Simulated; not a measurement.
## MgNb2O6 (Pbcn): relaxation for a chemical potential

Aim: the relaxed structure and energy per atom of MgNb2O6 (Pbcn), a reference for formation energies.

Main program and level: unnamed code; plane-wave PAW DFT, r2SCAN; relaxation of a reference phase for chemical potentials; PAW set soft_1.

**1. Starting point**

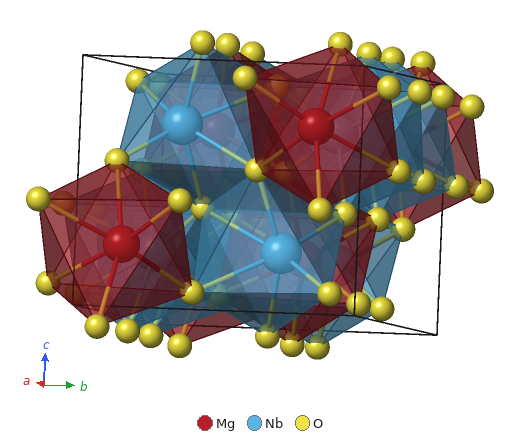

The cell as given, slightly off an axis (magnesium red, niobium blue, oxygen yellow). Some periodic images of atoms are drawn too.

**2. Reference phase**

Cell and atoms are relaxed together, until forces and stress fall under their thresholds.

r2scan/input.yaml

```yaml
crystal:
  lattice:
    - [14.2945612, 0.0, 0.0]
    - [0.0, 5.7458068, 0.0]
    - [0.0, 0.0, 5.0626525]
  atoms:
    - { symbol: Mg, position: [0.0, 0.83564898, 0.75] }
    - { symbol: Mg, position: [0.5, 0.66435102, 0.25] }
    - { symbol: Mg, position: [0.0, 0.16435102, 0.25] }
    - { symbol: Mg, position: [0.5, 0.33564898, 0.75] }
    - { symbol: Nb, position: [0.34072816, 0.81520547, 0.75163364] }
    - { symbol: Nb, position: [0.15927184, 0.68479453, 0.25163364] }
    - { symbol: Nb, position: [0.65927184, 0.81520547, 0.74836636] }
    - { symbol: Nb, position: [0.84072816, 0.68479453, 0.24836636] }
    - { symbol: Nb, position: [0.15927184, 0.31520547, 0.75163364] }
    - { symbol: Nb, position: [0.34072816, 0.18479453, 0.25163364] }
    - { symbol: Nb, position: [0.84072816, 0.31520547, 0.74836636] }
    - { symbol: Nb, position: [0.65927184, 0.18479453, 0.24836636] }
    - { symbol: O, position: [0.75577446, 0.37679776, 0.42045537] }
    - { symbol: O, position: [0.74422554, 0.12320224, 0.92045537] }
    - { symbol: O, position: [0.24422554, 0.37679776, 0.07954463] }
    - { symbol: O, position: [0.25577446, 0.12320224, 0.57954463] }
    - { symbol: O, position: [0.24422554, 0.62320224, 0.57954463] }
    - { symbol: O, position: [0.25577446, 0.87679776, 0.07954463] }
    - { symbol: O, position: [0.75577446, 0.62320224, 0.92045537] }
    - { symbol: O, position: [0.74422554, 0.87679776, 0.42045537] }
    - { symbol: O, position: [0.5785535, 0.38669192, 0.08790836] }
    - { symbol: O, position: [0.9214465, 0.11330808, 0.58790836] }
    - { symbol: O, position: [0.4214465, 0.38669192, 0.41209164] }
    - { symbol: O, position: [0.0785535, 0.11330808, 0.91209164] }
    - { symbol: O, position: [0.90504705, 0.60608846, 0.57338983] }
    - { symbol: O, position: [0.59495295, 0.89391154, 0.07338983] }
    - { symbol: O, position: [0.09495295, 0.60608846, 0.92661017] }
    - { symbol: O, position: [0.40504705, 0.89391154, 0.42661017] }
    - { symbol: O, position: [0.09495295, 0.39391154, 0.42661017] }
    - { symbol: O, position: [0.40504705, 0.10608846, 0.92661017] }
    - { symbol: O, position: [0.90504705, 0.39391154, 0.07338983] }
    - { symbol: O, position: [0.59495295, 0.10608846, 0.57338983] }
    - { symbol: O, position: [0.9214465, 0.88669192, 0.08790836] }
    - { symbol: O, position: [0.5785535, 0.61330808, 0.58790836] }
    - { symbol: O, position: [0.0785535, 0.88669192, 0.41209164] }
    - { symbol: O, position: [0.4214465, 0.61330808, 0.91209164] }
basis:
  ecutwfc: 500
  xc_grid: 2
hamiltonian:
  xc: r2scan
  pseudopotentials: { kind: paw, paw: { folder: soft_1 } }
kpoints:
  mp_grid: { grid: [2, 5, 5] }
scf:
  occupations: { method: fermi_dirac, width: 0.01 }
  max_iter: 150
output:
  forces: true
  stress: true
relax:
  f_tol: 0.01
  max_steps: 60
  cell: {}
checkpoint:
  write: "../r2scan.run"
  compress: false
  write_wavefunctions: false
  write_every: 100000
```

Command:

```sh
$ dft run input.yaml --threads 4 --pin off --max-ram 6594MiB --backend cpu --events-out ev --progress --plain --runs-dir out
```

Numbers of over 12 decimals in the logs are rounded to 6 here.

What it wrote:

```text
[... repeated set-up lines and file paths are left out, and long positions are rounded to six places ...]
Engine: dft, aarch64-unknown-linux-gnu
Pseudopotentials: kind: paw
Pseudopotential: Mg, paw, valence charge 10, recommended cutoff 500 eV (meta_gga), soft_1/Mg.paw
Pseudopotential: Nb, paw, valence charge 13, recommended cutoff 500 eV (meta_gga), soft_1/Nb.paw
Pseudopotential: O, paw, valence charge 6, recommended cutoff 500 eV (meta_gga), soft_1/O.paw
Functional definition: r2SCAN
  parameter k0 = 0.174
  parameter k1 = 0.065
  parameter a1 = 4.9479
  exchange = r2scan_x(k0 = k0, k1 = k1, a1 = a1)
  correlation = r2scan_c
Crystal: 36 atoms, lattice volume = 415.815 Å³
Basis set: ecut = 500 eV, 10575 PW (Γ), exchange–correlation on 216×90×80 points (8 copies of the dense FFT grid, shifted against one another)
Bands: 180, of which v1, the nominal top of the filled ones, is band 144 counted from 1 (143 counted from 0)
Symmetry: 8 space group operations
Space group: Pbcn (ITA 60), of the structure as read, at distance tolerance 7.5e-5 Å
k-points: 18 of 50
Non-local potential: Mg, projectors of the file, l = 0: 3, l = 1: 2, l = 2: 1
Non-local potential: Nb, projectors of the file, l = 0: 3, l = 1: 2, l = 2: 2, l = 3: 1
Non-local potential: O, projectors of the file, l = 0: 2, l = 1: 2, l = 2: 1
PAW form: soft (Blöchl's): semilocal exchange-correlation on the pseudo side does not see the compensation charge
PAW frozen core: Mg, regenerated for the run's functional (the file was generated under x = pbe(κ = 0.804, μ = 0.219515), c = pbe(β = 0.066725))
PAW frozen core: Nb, regenerated for the run's functional (the file was generated under x = pbe(κ = 0.804, μ = 0.219515), c = pbe(β = 0.066725))
PAW frozen core: O, regenerated for the run's functional (the file was generated under x = pbe(κ = 0.804, μ = 0.219515), c = pbe(β = 0.066725))
PAW one-centre angular grid: Mg, 302 points (default); XC on 224 Gauss nodes
PAW one-centre angular grid: Nb, 590 points (default); XC on 160 Gauss nodes
PAW one-centre angular grid: O, 302 points (default); XC on 160 Gauss nodes
Initial density: superposition of atomic densities (chi_scale 0.1, normalization cell, long waves kept (reshape's long-wave potential 0.01 eV rms))
Initial wavefunctions: pseudopotential atomic-orbital guess
Functional: x = r2scan, c = r2scan; τ floored in thin density (d = 2e-4 eV/Å³)
SCF iter   1: F=—  HF=-57912.819902 eV  |F-HF|=—  |Δ(HF+E_count)|=         —  Δρ=1.06e-1  dr2=5.67e1  dr2_τ=5.53e0  ethr=3.10e-3  ⟨swp⟩=6.0  Hψ=11261  notcnv=0  defer=55
preconditioner: auto → Resta (q_TF=auto, 2.566 Å⁻¹)  ε∞=4.7  [insulator: Δε(μ)=5.350 eV  Ē_g=13.100 eV  σ=0.010 eV  W_gap=1.00  n_scr=122 (ndim 8)  ℏωp=25.2 eV  f_vac=0.000  D(μ)=0.00/eV (n_scr^D=0)  ε∞_Penn≈4.7]
SCF iter   2: F=—  HF=-57904.942824 eV  |F-HF|=—  |Δ(HF+E_count)|=    7.88e0  Δρ=5.12e-2  dr2=4.33e0  dr2_τ=2.83e0  ethr=3.10e-3  ⟨swp⟩=3.0  Hψ=6412  notcnv=0  defer=493
SCF iter   3: F=—  HF=-57905.624375 eV  |F-HF|=—  |Δ(HF+E_count)|=   6.82e-1  Δρ=2.48e-2  dr2=1.61e0  dr2_τ=1.13e-1  ethr=1.50e-3  ⟨swp⟩=2.0  Hψ=4198  notcnv=0  defer=241
automatic band count: iteration 3 solves 166 bands in place of 180: the levels show a gap, and the empty bands left out lie too high to hold charge; the band table lists the bands solved (type scf.n_extra_bands for more)
SCF iter   4: F=—  HF=-57905.987543 eV  |F-HF|=—  |Δ(HF+E_count)|=   3.63e-1  Δρ=6.09e-3  dr2=1.97e-1  dr2_τ=1.56e-2  ethr=5.59e-4  ⟨swp⟩=2.0  Hψ=5278  notcnv=0  defer=241
SCF iter   5: F=—  HF=-57905.966839 eV  |F-HF|=—  |Δ(HF+E_count)|=   2.07e-2  Δρ=2.32e-3  dr2=1.87e-2  dr2_τ=2.62e-3  ethr=6.85e-5  ⟨swp⟩=2.2  Hψ=4685  notcnv=0  defer=242
SCF iter   6: F=—  HF=-57905.966707 eV  |F-HF|=—  |Δ(HF+E_count)|=   1.31e-4  Δρ=6.81e-4  dr2=2.41e-3  dr2_τ=2.32e-4  ethr=6.49e-6  ⟨swp⟩=2.0  Hψ=4593  notcnv=0  defer=242
SCF iter   7: F=—  HF=-57905.966750 eV  |F-HF|=—  |Δ(HF+E_count)|=   4.31e-5  Δρ=1.83e-4  dr2=2.15e-4  dr2_τ=2.96e-5  ethr=8.38e-7  ⟨swp⟩=2.0  Hψ=4927  notcnv=0  defer=242
SCF iter   8: F=—  HF=-57905.966745 eV  |F-HF|=—  |Δ(HF+E_count)|=   5.48e-6  Δρ=7.78e-5  dr2=3.21e-5  dr2_τ=1.93e-6  ethr=7.48e-8  ⟨swp⟩=2.0  Hψ=4042  notcnv=0  defer=242
SCF iter   9: F=—  HF=-57905.966816 eV  |F-HF|=—  |Δ(HF+E_count)|=   7.12e-5  Δρ=5.99e-5  dr2=1.27e-5  dr2_τ=1.32e-6  ethr=1.11e-8  ⟨swp⟩=2.0  Hψ=4454  notcnv=0  defer=242
SCF iter  10: F=—  HF=-57905.966814 eV  |F-HF|=—  |Δ(HF+E_count)|=   2.02e-6  Δρ=6.21e-6  dr2=1.33e-7  dr2_τ=8.63e-9  ethr=4.40e-9  ⟨swp⟩=2.0  Hψ=4320  notcnv=0  defer=242
SCF iter  11: F=-57905.966814 eV  HF=-57905.966814 eV  |F-HF|=2.77e-9  |Δ(HF+E_count)|=   8.54e-8  Δρ=1.89e-6  dr2=1.08e-8  dr2_τ=1.75e-9  ethr=3.47e-11  ⟨swp⟩=4.0  Hψ=10029  notcnv=0
SCF 1 converged in 11 iterations: F = -57905.966814 eV  dr2 = 1.08e-8
  greatest PAW one-centre occupation: 1.001 electrons in one spin orbital (limit 2), on the Nb atom at site 11 (counted from 0), in its partial waves of l = 0
relax step   1: F+E_penalty+E_count = -57905.96681418 eV  Δ(F+E_penalty+E_count) = +0.000e0 eV  max|allowed force component| = 6.083e-1 eV/Å  Δτ_max = 0.0000 Å  P = -5.715 GPa  Ω = 415.815 Å³  (11 SCF iters, dr2 threshold 1.00e-7 eV, accepted)
[... the SCF cycles and remarks between the steps are left out from here to the last step ...]
relax step   2: F+E_penalty+E_count = -57906.20676922 eV  Δ(F+E_penalty+E_count) = -2.400e-1 eV  max|allowed force component| = 1.423e-1 eV/Å  Δτ_max = 0.0212 Å  P = +0.747 GPa  Ω = 406.947 Å³  energy of the carried Pulay correction = +6.282e-3 eV  (7 SCF iters, dr2 threshold 3.60e-6 eV, accepted)
relax step   3: F+E_penalty+E_count = -57906.21483286 eV  Δ(F+E_penalty+E_count) = -8.064e-3 eV  max|allowed force component| = 5.538e-2 eV/Å  Δτ_max = 0.0075 Å  P = +0.057 GPa  Ω = 408.390 Å³  energy of the carried Pulay correction = +5.244e-3 eV  (6 SCF iters, dr2 threshold 1.75e-6 eV, accepted)
relax step   4: F+E_penalty+E_count = -57906.21552059 eV  Δ(F+E_penalty+E_count) = -6.877e-4 eV  max|allowed force component| = 2.295e-2 eV/Å  Δτ_max = 0.0019 Å  P = -0.013 GPa  Ω = 408.774 Å³  energy of the carried Pulay correction = +4.969e-3 eV  (6 SCF iters, dr2 threshold 1.92e-7 eV, accepted)
relax step   5: F+E_penalty+E_count = -57906.21570822 eV  Δ(F+E_penalty+E_count) = -1.876e-4 eV  max|allowed force component| = 8.924e-3 eV/Å  Δτ_max = 0.0016 Å  P = -0.019 GPa  Ω = 408.972 Å³  energy of the carried Pulay correction = +4.827e-3 eV  (7 SCF iters, dr2 threshold 3.29e-8 eV, accepted)
Initial wavefunctions: pseudopotential atomic-orbital guess (no wavefunctions were taken with the density)
iter 1 solved again at ethr=2.55e-8 eV; its pass at ethr=3.10e-3 eV (dr2=7.36e-5 eV) is discarded
SCF iter   1: F=—  HF=-57906.210704 eV  |F-HF|=—  |Δ(HF+E_count)|=         —  Δρ=6.04e-5  dr2=1.46e-6  dr2_τ=7.69e-6  ethr=2.55e-8  ⟨swp⟩=4.3  Hψ=23390  notcnv=0
SCF iter   2: F=—  HF=-57906.210765 eV  |F-HF|=—  |Δ(HF+E_count)|=   6.10e-5  Δρ=3.17e-5  dr2=4.31e-7  dr2_τ=5.09e-7  ethr=5.07e-10  ⟨swp⟩=2.4  Hψ=5417  notcnv=0
SCF iter   3: F=—  HF=-57906.210765 eV  |F-HF|=—  |Δ(HF+E_count)|=   8.43e-7  Δρ=5.75e-6  dr2=1.04e-7  dr2_τ=1.91e-8  ethr=1.50e-10  ⟨swp⟩=2.0  Hψ=5008  notcnv=0
SCF iter   4: F=—  HF=-57906.210765 eV  |F-HF|=—  |Δ(HF+E_count)|=   1.65e-8  Δρ=7.98e-7  dr2=1.20e-9  dr2_τ=2.97e-10  ethr=3.61e-11  ⟨swp⟩=2.3  Hψ=4765  notcnv=0
SCF iter   5: F=-57906.210765 eV  HF=-57906.210765 eV  |F-HF|=7.28e-12  |Δ(HF+E_count)|=   1.26e-9  Δρ=2.76e-7  dr2=2.22e-10  dr2_τ=3.82e-11  ethr=1.00e-12  ⟨swp⟩=4.2  Hψ=10679  notcnv=0
SCF 6 converged in 5 iterations: F = -57906.210765 eV  dr2 = 2.22e-10
relax step   6: F+E_penalty+E_count = -57906.21076538 eV  Δ(F+E_penalty+E_count) = +4.943e-3 eV  max|allowed force component| = 8.931e-3 eV/Å  Δτ_max = 0.0000 Å  P = -0.011 GPa  Ω = 408.972 Å³  stress off target by 3.31e-2 GPa  SCF on the basis re-selected at this cell (its energy is not comparable with the rows above)  (5 SCF iters)
basis re-selected at this cell: Δ(F+E_penalty+E_count) = +4.943e-3 eV, ΔP = +0.008 GPa vs the last step (what re-selecting the basis moved, of the pressure what is left beyond the Pulay correction that the steps carried, after the strain that the cell walked [...]
SCF converged after 5 iterations
Free energy (F): -57906.210765 eV
Harris-Foulkes:  -57906.210765 eV  (|F-HF|=7.28e-12)
Internal energy: -57906.210765 eV  (E = F + TS)
E sigma→0 (E₀):  -57906.210765 eV
Fermi energy:    9.969045 eV
--- Per-component energies (eV) ---
  E_band       = -2843.222711
  E_kinetic    = 7344.681112
  E_local      = -21073.082307  (includes V_loc(G=0)·N_el)
  E_nonlocal   = 2730.782869
  E_hartree    = 7259.771888
  E_xc         = -3096.113364
  E_vxc        = -4396.336027  (∫ρ·V_xc dr)
  E_paw        = -29951.172647  (= ΣΔE_a)
  E_vpaw       = -2248.381200  (= ΣTr[D̂ρ^β])
  E_aug_tail   = 0.006570  (compensation charges beyond the density's cutoff)
  E_vtau       = 279.561817  (kinetic-family band-sum trace: ∫τ·v_τ [+ j·A + Jᵃ·Aᵃ] dr)
  E_ewald      = -21118.674025
  E_core_change = -2.410861  (= ΣΔE_core)
  E_smearing   = -0.000000  (= −TS)
  E_closure    = -0.000000  (closes the sum)
  Σ components = -57906.210765   (vs F -57906.210765, Δ=0.00e0)
--- Forces (eV/Å), atoms counted from 1 ---
  atom   1  Mg    -0.00000000    -0.00893058    -0.00000000
  atom   2  Mg    -0.00000000     0.00893058    -0.00000000
  atom   3  Mg     0.00000000     0.00893058     0.00000000
  atom   4  Mg     0.00000000    -0.00893058     0.00000000
  atom   5  Nb    -0.00551295    -0.00705404    -0.00437379
  atom   6  Nb     0.00551295     0.00705404    -0.00437379
  atom   7  Nb     0.00551295    -0.00705404     0.00437379
  atom   8  Nb    -0.00551295     0.00705404     0.00437379
  atom   9  Nb     0.00551295    -0.00705404    -0.00437379
  atom  10  Nb    -0.00551295     0.00705404    -0.00437379
  atom  11  Nb    -0.00551295    -0.00705404     0.00437379
  atom  12  Nb     0.00551295     0.00705404     0.00437379
  atom  13  O     -0.00130653    -0.00214761    -0.00101126
  atom  14  O      0.00130653     0.00214761    -0.00101126
  atom  15  O      0.00130653    -0.00214761     0.00101126
  atom  16  O     -0.00130653     0.00214761     0.00101126
  atom  17  O      0.00130653     0.00214761     0.00101126
  atom  18  O     -0.00130653    -0.00214761     0.00101126
  atom  19  O     -0.00130653     0.00214761    -0.00101126
  atom  20  O      0.00130653    -0.00214761    -0.00101126
  atom  21  O     -0.00105304     0.00397384    -0.00228570
  atom  22  O      0.00105304    -0.00397384    -0.00228570
  atom  23  O      0.00105304     0.00397384     0.00228570
  atom  24  O     -0.00105304    -0.00397384     0.00228570
  atom  25  O     -0.00072096    -0.00008732     0.00035471
  atom  26  O      0.00072096     0.00008732     0.00035471
  atom  27  O      0.00072096    -0.00008732    -0.00035471
  atom  28  O     -0.00072096     0.00008732    -0.00035471
  atom  29  O      0.00072096     0.00008732    -0.00035471
  atom  30  O     -0.00072096    -0.00008732    -0.00035471
  atom  31  O     -0.00072096     0.00008732     0.00035471
  atom  32  O      0.00072096    -0.00008732     0.00035471
  atom  33  O      0.00105304     0.00397384    -0.00228570
  atom  34  O     -0.00105304    -0.00397384    -0.00228570
  atom  35  O     -0.00105304     0.00397384     0.00228570
  atom  36  O      0.00105304    -0.00397384     0.00228570
  max |Σ_I F_I| component: 1.73e-18 eV/Å
--- Stress (GPa, compression-positive) ---
       -0.033140       0.000000      -0.000000
        0.000000       0.000810       0.000000
       -0.000000       0.000000      -0.001538
  P = ⅓ Tr σ = -0.0113 GPa (-0.113 kbar)
--- Relaxed structure (5 steps of the walk, 5 accepted, 1 SCFs on fresh bases) ---
  F+E_penalty+E_count = -57906.21076538 eV   max|allowed force component| = 8.931e-3 eV/Å   (the final SCF, on the basis selected at the relaxed cell)
  cell:  # Å, volume = 408.9717 Å³
    - [14.220575, 0, 0]
    - [0, 5.718381, 0]
    - [0, 0, 5.029248]
  atoms:
    - { symbol: Mg, position: [0, 0.834603, 0.75] }
    - { symbol: Mg, position: [0.5, 0.665397, 0.25] }
    - { symbol: Mg, position: [0, 0.165397, 0.25] }
    - { symbol: Mg, position: [0.5, 0.334603, 0.75] }
    - { symbol: Nb, position: [0.340301, 0.816177, 0.752201] }
    - { symbol: Nb, position: [0.159699, 0.683823, 0.252201] }
    - { symbol: Nb, position: [0.659699, 0.816177, 0.747799] }
    - { symbol: Nb, position: [0.840301, 0.683823, 0.247799] }
    - { symbol: Nb, position: [0.159699, 0.316177, 0.752201] }
    - { symbol: Nb, position: [0.340301, 0.183823, 0.252201] }
    - { symbol: Nb, position: [0.840301, 0.316177, 0.747799] }
    - { symbol: Nb, position: [0.659699, 0.183823, 0.247799] }
    - { symbol: O, position: [0.755601, 0.375007, 0.420035] }
    - { symbol: O, position: [0.744399, 0.124993, 0.920035] }
    - { symbol: O, position: [0.244399, 0.375007, 0.079965] }
    - { symbol: O, position: [0.255601, 0.124993, 0.579965] }
    - { symbol: O, position: [0.244399, 0.624993, 0.579965] }
    - { symbol: O, position: [0.255601, 0.875007, 0.079965] }
    - { symbol: O, position: [0.755601, 0.624993, 0.920035] }
    - { symbol: O, position: [0.744399, 0.875007, 0.420035] }
    - { symbol: O, position: [0.579305, 0.384427, 0.090561] }
    - { symbol: O, position: [0.920695, 0.115573, 0.590561] }
    - { symbol: O, position: [0.420695, 0.384427, 0.409439] }
    - { symbol: O, position: [0.079305, 0.115573, 0.909439] }
    - { symbol: O, position: [0.904149, 0.605155, 0.571159] }
    - { symbol: O, position: [0.595851, 0.894845, 0.071159] }
    - { symbol: O, position: [0.095851, 0.605155, 0.928841] }
    - { symbol: O, position: [0.404149, 0.894845, 0.428841] }
    - { symbol: O, position: [0.095851, 0.394845, 0.428841] }
    - { symbol: O, position: [0.404149, 0.105155, 0.928841] }
    - { symbol: O, position: [0.904149, 0.394845, 0.071159] }
    - { symbol: O, position: [0.595851, 0.105155, 0.571159] }
    - { symbol: O, position: [0.920695, 0.884427, 0.090561] }
    - { symbol: O, position: [0.579305, 0.615573, 0.590561] }
    - { symbol: O, position: [0.079305, 0.884427, 0.409439] }
    - { symbol: O, position: [0.420695, 0.615573, 0.909439] }
```

Run time: 5.1 min. Hardware: 4 threads of Arm Neoverse V1, shared host; peak memory 3 GiB.

Relaxation path:

```csv
step,energy less that of the first step (eV),largest force component (eV/Å),pressure (GPa),volume (Å³)
1,0.0000,0.6083,-5.71,415.81
2,-0.2400,0.1423,0.75,406.95
3,-0.2480,0.0554,0.06,408.39
4,-0.2487,0.0229,-0.01,408.77
5,-0.2489,0.0089,-0.02,408.97
6*,-0.2440,0.0089,-0.01,408.97
```

Relaxation steps marked * repeat the geometry before them on a plane-wave basis chosen anew for their cell, so energy and pressure can jump there.

Forces are held to the 8 operations that the run works with; a distortion that breaks them can't arise in this run.

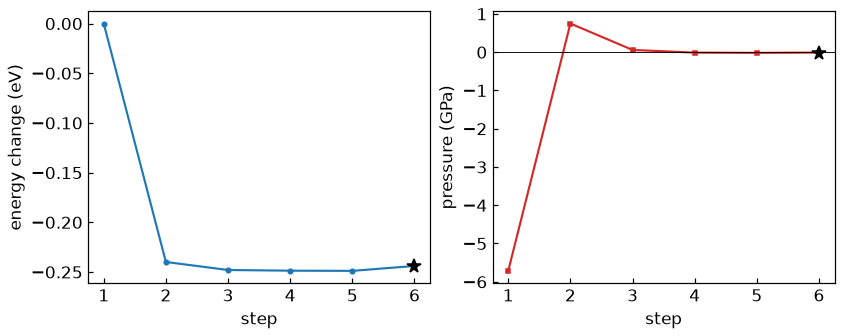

Energy and pressure along the relaxation. Stars mark steps on a basis chosen anew.

```csv
"conventional cell, symmetrised",before,after,change
a (Å),14.295,14.221,-0.5 %
b (Å),5.746,5.718,-0.5 %
c (Å),5.063,5.029,-0.7 %
volume (Å³/atom),11.55,11.36,-1.6 %
```

The atoms that moved most (Å, as changes of fractional coordinates times the final cell):

```csv
atom,dx,dy,dz,length
O21,0.011,-0.013,0.013,0.021
O34,0.011,0.013,0.013,0.021
O33,-0.011,-0.013,0.013,0.021
O23,-0.011,-0.013,-0.013,0.021
O36,-0.011,0.013,-0.013,0.021
O22,-0.011,0.013,0.013,0.021
O35,0.011,-0.013,-0.013,0.021
O24,0.011,0.013,-0.013,0.021
```

The relaxed structure:

```
Mg Nb O
1.0
    14.22058    0.00000    0.00000
     0.00000    5.71838    0.00000
     0.00000    0.00000    5.02925
Mg Nb O
4 8 24
Direct
  0.00000 0.83460 0.75000
  0.50000 0.66540 0.25000
  0.00000 0.16540 0.25000
  0.50000 0.33460 0.75000
  0.34030 0.81618 0.75220
  0.15970 0.68382 0.25220
  0.65970 0.81618 0.74780
  0.84030 0.68382 0.24780
  0.15970 0.31618 0.75220
  0.34030 0.18382 0.25220
  0.84030 0.31618 0.74780
  0.65970 0.18382 0.24780
  0.75560 0.37501 0.42004
  0.74440 0.12499 0.92004
  0.24440 0.37501 0.07996
  0.25560 0.12499 0.57996
  0.24440 0.62499 0.57996
  0.25560 0.87501 0.07996
  0.75560 0.62499 0.92004
  0.74440 0.87501 0.42004
  0.57931 0.38443 0.09056
  0.92069 0.11557 0.59056
  0.42069 0.38443 0.40944
  0.07931 0.11557 0.90944
  0.90415 0.60516 0.57116
  0.59585 0.89484 0.07116
  0.09585 0.60516 0.92884
  0.40415 0.89484 0.42884
  0.09585 0.39484 0.42884
  0.40415 0.10516 0.92884
  0.90415 0.39484 0.07116
  0.59585 0.10516 0.57116
  0.92069 0.88443 0.09056
  0.57931 0.61557 0.59056
  0.07931 0.88443 0.40944
  0.42069 0.61557 0.90944
```

This step gave:

* energy per atom on the program's zero: -1608.5059 eV

The relaxation ends with a largest force component of 0.0089 eV/Å and a pressure of -0.01 GPa.

**3. Summary of results**

| Item | Value |
| --- | --- |
| formation energy from Mg (hcp), Nb (bcc) and O (O2 molecule) | -2.988 eV/atom |
| volume per atom, start and end | 11.55 and 11.36 Å³ |
| cell vectors at the end, lengths | 14.221, 5.718, 5.029 Å |

What this shows: The cell shrank by 1.6 % in volume. From the first step to the last the energy fell by 0.244 eV, across changes of basis, and the largest move was 0.021 Å (O21 and 7 other atoms alike). The energy per atom is on the program's own zero and has a meaning only in differences between runs alike.

[Logs are printed without paths, hosts, clocks, repeated set-up lines and the standing remarks that a program may print on its own settings, such as how far it seeks lower states.]

[Elemental Th, Pa, Ac and Ra were run at their measured lattice, without relaxation.]

[Hosts, paths, dates, database ids (printed as entryN), source tags and the programs' standing remarks are cut or masked in the printed files.]
